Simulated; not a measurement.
# BaC₂: electron bands

BaC₂ in the tetragonal space group I4/mmm, with a = 4.407 Å and c = 7.269 Å. These bands were calculated with the LDA functional (a plane-wave cutoff of 420 eV and 10 × 10 × 10 k-points). Dots are the computed points. Zero is the top of the valence band.

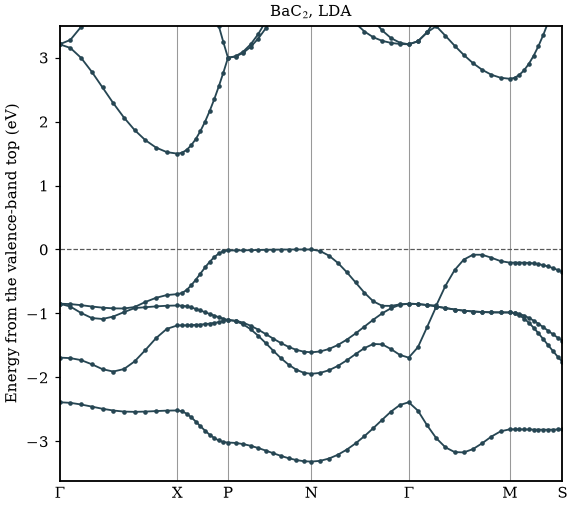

Along this path the valence-band top lies at N and the conduction-band bottom at X. That makes an indirect gap of 1.50 eV. Vertical transitions start at 2.19 eV, between X and P (about 18 % of the way from X). The top valence bands (3 of them) reach down to −1.9 eV. A gap of 0.4 eV parts them from the next set. LDA as a rule gives too small a gap, so the measured one is probably larger. The run leaves out spin–orbit coupling, which splits some of these bands by up to a few tenths of an eV. Whether BaC₂ takes this structure at room conditions isn't tested here.

Run time: 11 s on 2 threads of Arm Neoverse V1, shared host (SCF, bands and DOS, LDA, BaC2, 3 atoms, k-mesh 10×10×10, cutoff 420 eV, dense mesh 12×12×12).
